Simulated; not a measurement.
# Atoms in CaTi₄Cu₃O₁₂

CaTi₄Cu₃O₁₂ (space group Im3̄, No. 204), a = 7.363 Å. The picture shows the structure after relaxing cell and atoms with PBEsol.

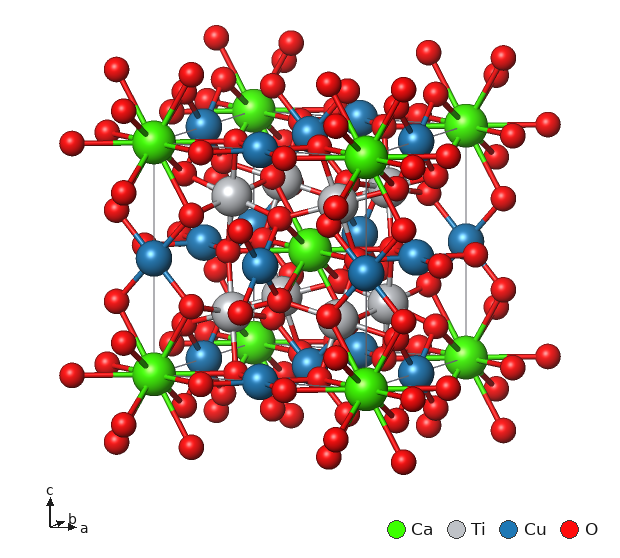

Atoms beyond the cell are drawn where they complete the neighbours of those inside.

## Exercises

1. How many O atoms surround each Ca, and how are they arranged?
2. By how many O atoms is Ti surrounded, and in which shape?
3. By how many O atoms is Cu surrounded, and in which shape?
4. And seen from O: to which atoms is it bound?

## Answers

1. Twelve O, at the corners of an icosahedron, 2.58 Å away.
2. Six O, at the corners of an octahedron, 1.96 Å away.
3. Four O, in a flat square, 1.94 Å away.
4. To one Ca, one Cu and two Ti.

The run (cell relaxation, PBEsol, spin-polarised, CaTi4Cu3O12, 20 atoms, k-mesh 8×8×8, cutoff 420 eV) took 8.4 s on 1 × NVIDIA GB200 (shared by up to 2 runs) with 16 threads of Arm Neoverse V2, shared host.
